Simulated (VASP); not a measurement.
# Atomic motion in the optical modes of SiO₂

Quartz (SiO₂), trigonal, space group P3₂21 (No. 154), with a = 4.925 Å and c = 5.423 Å. The arrows show how the atoms move in one of the vibrations at the zone centre; half a period later all arrows turn round. Modes computed with r²SCAN in VASP, at the computed lattice constants.

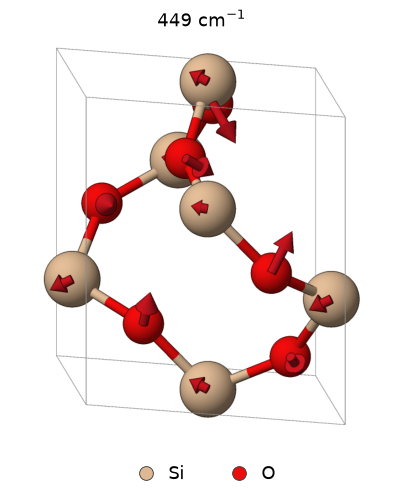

The mode at 449 cm⁻¹ is twofold, so the motion can also point elsewhere; in it O has 80 % of the kinetic energy.

The run (VASP, finite displacements, r2SCAN, SiO2, 9 atoms, k-mesh 6×6×4, cutoff 520 eV) took 6.2 min on 16 MPI ranks of Intel Xeon 6975P-C (Granite Rapids), shared host.
